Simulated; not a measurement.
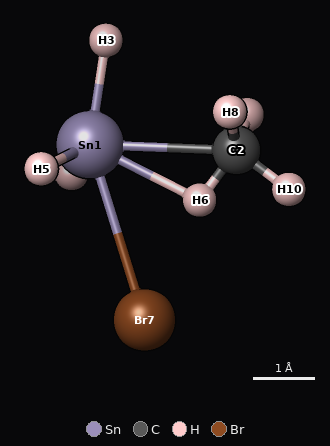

*The starting structure (ball-and-stick view, seen at a tilt; atoms are numbered from 1 in the order of the input). Sticks mark near contacts.*

Bond lengths as drawn: Br–Sn 3.06 Å, C–H 1.03 to 1.10 Å, C–Sn 2.47 Å and H–Sn 1.67 to 2.07 Å.

**Geometry relaxation, with input and output: CH₇BrSn (part 1 of 2)**

The run: geometry relaxation of CH₇BrSn. Method and program: RKS PBE0-D4/def2-TZVP.

The geometry is a transition state displaced along its imaginary mode. The reaction was set up to form Sn1–Br7 and C2–H6 and to break Sn1–C2 and H6–Br7 (atoms counted from 1 in the order of the input); sticks are drawn by distance alone. Figures and captions count atoms from 1; the log counts them from 0 in places.

What the program printed:
```
Functional definition: PBE0
  name "PBE0"
  cite "Adamo & Barone, J. Chem. Phys. 110, 6158 (1999) doi:10.1063/1.478522"
  cite "Perdew, Burke & Ernzerhof, Phys. Rev. Lett. 77, 3865 (1996) doi:10.1103/PhysRevLett.77.3865"
  parent pbe
  parameter a = 0.25
  parameter kappa = 0.804
  parameter beta = 0.06672455060314922
  exchange = (1 - a)*pbe_x(kappa = kappa, mu = beta*pi^2/3) + a*exact_x
  correlation = pbe_c(beta = beta)
1362 factors; their error is unknown
mean field evaluation 1: about -77012.7679 eV, gradient 4.7e1 eV
mean field evaluation 2: about -77011.5331 eV, gradient 5.0e1 eV
mean field evaluation 4: about -77017.7949 eV, gradient 1.7e0 eV
mean field evaluation 8: about -77017.8011 eV, gradient 2.8e-2 eV
mean field evaluation 16: about -77018.3044 eV, gradient 6.8e-5 eV
mean field -77018.30438475 eV, -2830.3704812579 hartree, gradient 6.8e-5 eV, S^2 0.000000; 0 other end points of the search recorded, 0 dependent functions left out
the calculation of the forces begins
reference -77018.30441992 eV, -2830.3704825503 hartree; 35, 35 occupied and 136, 136 virtual orbitals, 1362 factors
relax step   1: F+E_penalty+E_count = -77018.47996936 eV  Δ(F+E_penalty+E_count) = +0.000e0 eV  max|allowed force component| = 3.832e0 eV/Å  Δτ_max = 0.0000 Å  (27 SCF iters, accepted)
these checks for a lower state are left out or cut short: starts, cluster_reference, orbital_swaps, neighbouring_geometries, increment
1362 factors; their error is unknown
mean field -77018.80945213 eV, -2830.3890421417 hartree, gradient 1.5e-5 eV, S^2 0.000000; 0 other end points of the search recorded, 0 dependent functions left out
[... from here on the field's lines of each further geometry are left out, up to the last ...]
relax step   2: F+E_penalty+E_count = -77018.98523491 eV  Δ(F+E_penalty+E_count) = -5.053e-1 eV  max|allowed force component| = 1.576e0 eV/Å  Δτ_max = 0.1971 Å  (34 SCF iters, accepted)
relax step   3: F+E_penalty+E_count = -77019.50882229 eV  Δ(F+E_penalty+E_count) = -5.236e-1 eV  max|allowed force component| = 1.047e0 eV/Å  Δτ_max = 0.1955 Å  (33 SCF iters, accepted)
relax step   4: F+E_penalty+E_count = -77020.01055348 eV  Δ(F+E_penalty+E_count) = -5.017e-1 eV  max|allowed force component| = 1.150e0 eV/Å  Δτ_max = 0.1985 Å  (28 SCF iters, accepted)
relax step   5: F+E_penalty+E_count = -77020.39095140 eV  Δ(F+E_penalty+E_count) = -3.804e-1 eV  max|allowed force component| = 8.231e-1 eV/Å  Δτ_max = 0.1953 Å  (29 SCF iters, accepted)
relax step   6: F+E_penalty+E_count = -77020.64904258 eV  Δ(F+E_penalty+E_count) = -2.581e-1 eV  max|allowed force component| = 3.011e-1 eV/Å  Δτ_max = 0.1950 Å  (29 SCF iters, accepted)
relax step   7: F+E_penalty+E_count = -77020.80435111 eV  Δ(F+E_penalty+E_count) = -1.553e-1 eV  max|allowed force component| = 1.811e-1 eV/Å  Δτ_max = 0.2000 Å  (29 SCF iters, accepted)
relax step   8: F+E_penalty+E_count = -77020.85322864 eV  Δ(F+E_penalty+E_count) = -4.888e-2 eV  max|allowed force component| = 2.644e-1 eV/Å  Δτ_max = 0.2000 Å  (29 SCF iters, accepted)
relax step   9: F+E_penalty+E_count = -77020.88011422 eV  Δ(F+E_penalty+E_count) = -2.689e-2 eV  max|allowed force component| = 7.446e-2 eV/Å  Δτ_max = 0.1983 Å  (28 SCF iters, accepted)
relax step  10: F+E_penalty+E_count = -77020.87986719 eV  Δ(F+E_penalty+E_count) = +2.470e-4 eV  max|allowed force component| = 1.269e-1 eV/Å  Δτ_max = 0.0757 Å  (29 SCF iters, rejected (line search))
relax step  11: F+E_penalty+E_count = -77020.88277408 eV  Δ(F+E_penalty+E_count) = -2.660e-3 eV  max|allowed force component| = 1.228e-2 eV/Å  Δτ_max = 0.0372 Å  (30 SCF iters, accepted)
relax step  12: F+E_penalty+E_count = -77020.88405739 eV  Δ(F+E_penalty+E_count) = -1.283e-3 eV  max|allowed force component| = 3.225e-2 eV/Å  Δτ_max = 0.0466 Å  (29 SCF iters, accepted)
relax step  13: F+E_penalty+E_count = -77020.88326605 eV  Δ(F+E_penalty+E_count) = +7.913e-4 eV  max|allowed force component| = 1.171e-1 eV/Å  Δτ_max = 0.0339 Å  (29 SCF iters, rejected (line search))
relax step  14: F+E_penalty+E_count = -77020.88441502 eV  Δ(F+E_penalty+E_count) = -3.576e-4 eV  max|allowed force component| = 8.527e-3 eV/Å  Δτ_max = 0.0166 Å  (30 SCF iters, accepted)
relax step  15: F+E_penalty+E_count = -77020.88477624 eV  Δ(F+E_penalty+E_count) = -3.612e-4 eV  max|allowed force component| = 1.077e-2 eV/Å  Δτ_max = 0.0409 Å  (29 SCF iters, accepted)
relax step  16: F+E_penalty+E_count = -77020.88480870 eV  Δ(F+E_penalty+E_count) = -3.246e-5 eV  max|allowed force component| = 5.001e-3 eV/Å  Δτ_max = 0.0148 Å  (30 SCF iters, accepted)
relax step  17: F+E_penalty+E_count = -77020.88481960 eV  Δ(F+E_penalty+E_count) = -1.090e-5 eV  max|allowed force component| = 5.017e-3 eV/Å  Δτ_max = 0.0052 Å  (30 SCF iters, accepted)
relax step  18: F+E_penalty+E_count = -77020.88482937 eV  Δ(F+E_penalty+E_count) = -9.773e-6 eV  max|allowed force component| = 1.742e-3 eV/Å  Δτ_max = 0.0041 Å  (30 SCF iters, accepted)
relax step  19: F+E_penalty+E_count = -77020.88483916 eV  Δ(F+E_penalty+E_count) = -9.782e-6 eV  max|allowed force component| = 6.211e-3 eV/Å  Δτ_max = 0.0103 Å  (30 SCF iters, accepted)
the calculation of the forces begins
reference -77020.75092097 eV, -2830.4603898057 hartree; 35, 35 occupied and 136, 136 virtual orbitals, 1362 factors
relax step  20: F+E_penalty+E_count = -77020.88484134 eV  Δ(F+E_penalty+E_count) = -2.183e-6 eV  max|allowed force component| = 3.751e-3 eV/Å  Δτ_max = 0.0045 Å  (30 SCF iters, accepted)
1362 factors; their error is unknown
mean field evaluation 160: about -77015.3852 eV, gradient 4.7e1 eV
```

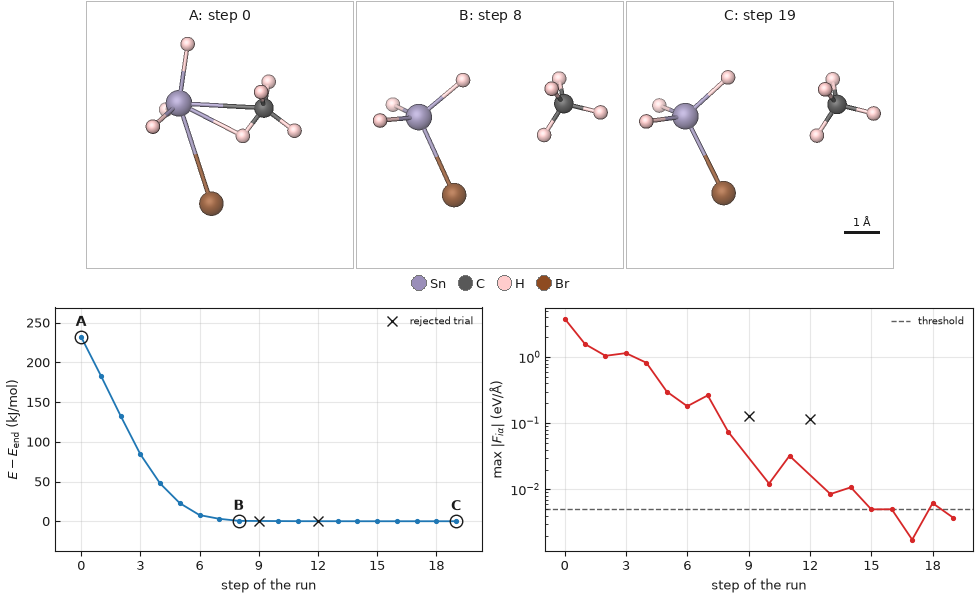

*Frames of the relaxation (ball-and-stick view, seen at a tilt) above the curves, on which the letters mark them (the first geometry is step 0 here and step 1 in the log).*

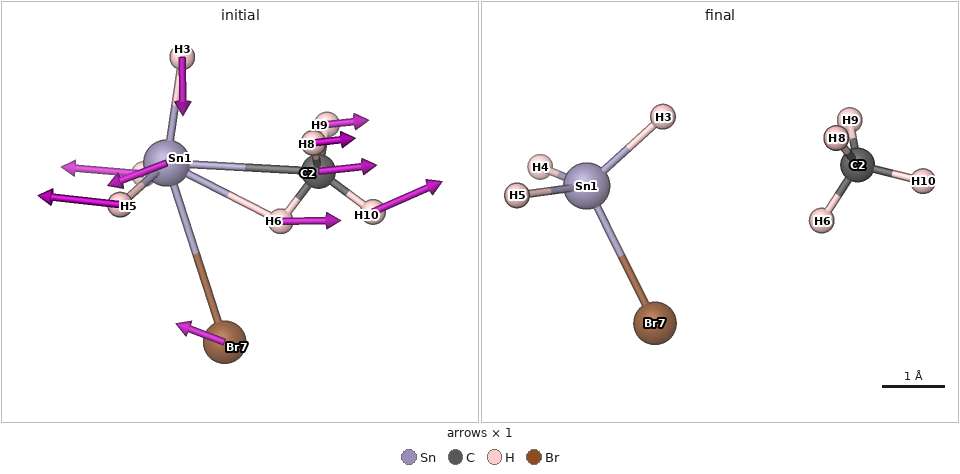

*Before (left) and after (right) the relaxation, at one scale (ball-and-stick view, seen at a tilt). The pink arrows give the displacements, at true length.*

The energy falls by 232.0 kJ/mol in 19 geometry steps. The largest force component goes from 3.8 to 0.0038 eV/Å. The line search rejected the trial steps at points 9, 12 (counted from 0) and went back. The largest move after the best rigid fit is that of H5, 1.37 Å. By element the largest moves are H 1.37 Å, Sn 1.05 Å, C 0.97 Å, Br 0.86 Å. Distances before and after: Sn1–C2 2.470 → 4.426 Å, Sn1–H6 2.067 → 3.852 Å, Sn1–Br7 3.059 → 2.485 Å, C2–H6 1.031 → 1.090 Å. Bonds break: Sn1–C2 (2.47 → 4.43 Å). Among the angles that change: H3–Sn1–Br7 153.8° → 106.5°, H5–Sn1–Br7 81.4° → 106.2°, H4–Sn1–Br7 81.6° → 106.2°. (Atoms are counted from 1 in the order of the input.)

```
mean field -77020.75088261 eV, -2830.4603883959 hartree, gradient 1.5e-5 eV, S^2 0.000000; 1 other end points of the search recorded, 0 dependent functions left out
the calculation of the forces begins
reference -77020.75092097 eV, -2830.4603898057 hartree; 35, 35 occupied and 136, 136 virtual orbitals, 1362 factors
Total energy: -77020.88487970 eV, -2830.4653126982 hartree
Atom 0 at    -0.471780     2.156627    -0.446001 Å, force     0.000257     0.002048     0.000232 eV/Å
Atom 1 at     0.310038    -2.133238     0.313923 Å, force     0.001746     0.002044     0.001267 eV/Å
Atom 2 at    -1.005111     0.595917    -0.853732 Å, force    -0.000149     0.000347    -0.000157 eV/Å
Atom 3 at    -1.646732     3.045153     0.402909 Å, force    -0.000517    -0.001302     0.000811 eV/Å
Atom 4 at     0.135515     3.008061    -1.786482 Å, force     0.000749    -0.001207    -0.000571 eV/Å
Atom 5 at     0.839139    -1.271966     0.721394 Å, force    -0.002290    -0.003751    -0.001743 eV/Å
Atom 6 at     1.439434     1.864593     1.114777 Å, force    -0.000147     0.000349    -0.000226 eV/Å
Atom 7 at     0.387834    -2.128370    -0.773287 Å, force     0.000118     0.000042     0.000627 eV/Å
Atom 8 at    -0.739978    -2.086645     0.602715 Å, force     0.000552     0.000079     0.000058 eV/Å
Atom 9 at     0.751741    -3.050032     0.703784 Å, force    -0.000319     0.001350    -0.000300 eV/Å
Dipole moment:    -0.369651     0.063815    -0.302208 e Å
```

Trajectory as extended XYZ (Å, eV, eV/Å), 20 frames, from step=1 to step=20:
```
10
Properties=species:S:1:pos:R:3:forces:R:3 step=1 energy=-77018.47997
Sn   -0.5333    1.0936   -0.4640    0.2009   0.5397   0.1658
C     0.1782   -1.1831    0.1757   -1.5485  -3.8321  -1.1873
H    -1.7308    0.2420   -1.4221    0.3507   0.0118   0.2877
H    -1.3162    1.8073    0.8322   -0.1601   0.1830   0.0729
H     0.5961    1.7502   -1.5083    0.0584   0.1885  -0.1937
H     0.6187   -0.3150    0.5162    1.2941   2.6241   0.9579
Br    1.8383    1.2444    1.4629   -0.3620   0.3563  -0.3007
H     0.3107   -1.4512   -0.8810    0.0230   0.1339   0.2991
H    -0.8394   -1.4048    0.5195    0.2547   0.0712  -0.0263
H     0.8777   -1.7832    0.7689   -0.1111  -0.2765  -0.0753
10
Properties=species:S:1:pos:R:3:forces:R:3 step=2 energy=-77018.98524
Sn   -0.4645    1.1761   -0.4108    0.2718   0.6057   0.2018
C     0.1642   -1.2742    0.1676   -0.0708  -1.5764  -0.0108
H    -1.6206    0.2469   -1.3319    0.2760  -0.0631   0.2246
H    -1.3377    1.8748    0.8487   -0.1833   0.2668  -0.0702
H     0.6110    1.8182   -1.5369   -0.1023   0.2641  -0.1757
H     0.6254   -0.3536    0.5216    0.0865   0.4288   0.0433
Br    1.7221    1.3706    1.3660   -0.2262   0.2662  -0.1899
H     0.2958   -1.5072   -0.8897   -0.0141   0.1017   0.1012
H    -0.8528   -1.4652    0.5108    0.0836   0.0797  -0.0352
H     0.8572   -1.8863    0.7546   -0.1212  -0.3735  -0.0891
10
Properties=species:S:1:pos:R:3:forces:R:3 step=3 energy=-77019.50882
Sn   -0.3783    1.3206   -0.3437   -0.3195   0.4939  -0.2905
C     0.1681   -1.4070    0.1750    0.9847   0.1109   0.8191
H    -1.4685    0.2423   -1.2092    0.4560   0.0390   0.3722
H    -1.4251    2.0308    0.8010    0.0275   0.3036  -0.2214
H     0.5492    1.9734   -1.6193   -0.2100   0.3091   0.0695
H     0.6352   -0.4385    0.5297   -0.6963  -1.0475  -0.5404
Br    1.6429    1.4462    1.2997    0.0117   0.2029   0.0040
H     0.2895   -1.5798   -0.8896   -0.0209   0.0259  -0.0299
H    -0.8568   -1.5397    0.5074   -0.0244   0.0308  -0.0198
H     0.8439   -2.0482    0.7490   -0.2089  -0.4686  -0.1628
10
Properties=species:S:1:pos:R:3:forces:R:3 step=4 energy=-77020.01055
Sn   -0.3973    1.4813   -0.3646   -0.0985   0.0749  -0.0813
C     0.1875   -1.5318    0.1946    1.0162   0.6759   0.8251
H    -1.3306    0.1921   -1.0950    0.4423   0.2991   0.3499
H    -1.4538    2.2178    0.7460   -0.0618   0.3145  -0.2733
H     0.4945    2.1629   -1.6420   -0.2739   0.3206  -0.0165
H     0.6334   -0.5499    0.5306   -0.6518  -1.1501  -0.4946
Br    1.5887    1.5029    1.2536   -0.0886   0.0672  -0.0754
H     0.2925   -1.6476   -0.8804   -0.0023  -0.1109  -0.0081
H    -0.8493   -1.6078    0.5110    0.0009  -0.1019  -0.0004
H     0.8345   -2.2198    0.7462   -0.2826  -0.3892  -0.2253
10
Properties=species:S:1:pos:R:3:forces:R:3 step=5 energy=-77020.39095
Sn   -0.3839    1.5842   -0.3561   -0.1487   0.3817  -0.1368
C     0.2165   -1.6313    0.2213    0.5040   0.5352   0.4031
H    -1.2074    0.2352   -0.9972    0.2055  -0.0888   0.1689
H    -1.5036    2.3765    0.6444   -0.0275   0.2634  -0.1514
H     0.3882    2.3232   -1.6757   -0.1499   0.2670  -0.0019
H     0.6373   -0.6545    0.5371   -0.2427  -0.8231  -0.1701
Br    1.5570    1.5194    1.2267    0.0434   0.0288   0.0336
H     0.3040   -1.7068   -0.8622    0.0091  -0.2082   0.0515
H    -0.8306   -1.6671    0.5212    0.0544  -0.2038   0.0045
H     0.8226   -2.3788    0.7405   -0.2477  -0.1523  -0.2014
10
Properties=species:S:1:pos:R:3:forces:R:3 step=6 energy=-77020.64904
Sn   -0.4170    1.7226   -0.3873    0.0876  -0.1466   0.0746
C     0.2432   -1.7193    0.2457   -0.0951  -0.2191  -0.0716
H    -1.0894    0.2239   -0.9015    0.1982   0.3011   0.1533
H    -1.5445    2.5507    0.5694   -0.0555   0.1736  -0.1138
H     0.3104    2.4994   -1.7061   -0.1187   0.1763  -0.0374
H     0.6668   -0.7772    0.5657    0.1790  -0.0195   0.1469
Br    1.5282    1.5382    1.2018   -0.1676   0.0921  -0.1399
H     0.3164   -1.7731   -0.8434    0.0304  -0.1857   0.1073
H    -0.8114   -1.7333    0.5321    0.1058  -0.1890   0.0155
H     0.7974   -2.5317    0.7236   -0.1642   0.0168  -0.1349
```

The PBE0-D4/def2-TZVP run behind this (10 atoms in its input) took 55 s on 8 threads of virtual AMD Turin. The command was `dft run in.yaml --threads 8 --pin off --events-out ev --progress --plain --max-ram 19148MiB`. The host was shared with other jobs. The program was a development build.
